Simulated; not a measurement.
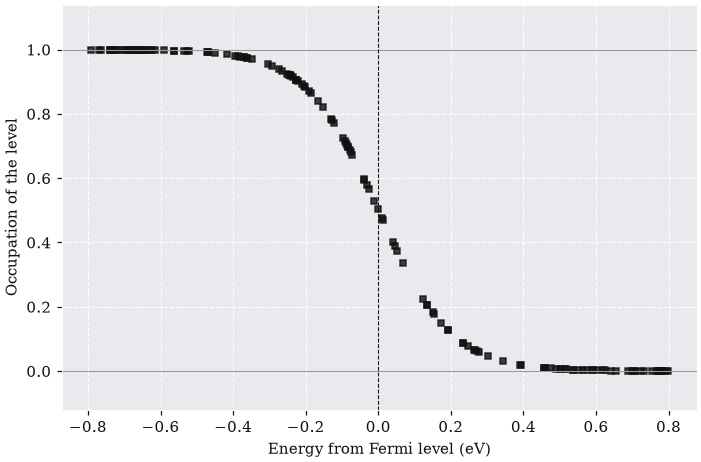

Occupations of the one-electron levels of the k mesh against their energy, from a run on LaP₂Ru₂, space group I4/mmm (No. 139), 5 atoms in the cell, with the program.

Q: Which smearing scheme was used (Fermi-Dirac, Gaussian, Methfessel-Paxton or cold), and about what width?

A: Fermi-Dirac smearing with a width of 0.1 eV. The occupations stay between 0 and 1 and have long exponential tails; the slope at the Fermi level is 1/(4 × width).

The run behind this (5 atoms in its input) took 39 s of wall time on one thread of Arm Neoverse V2. The host was shared, and the program was a development build.
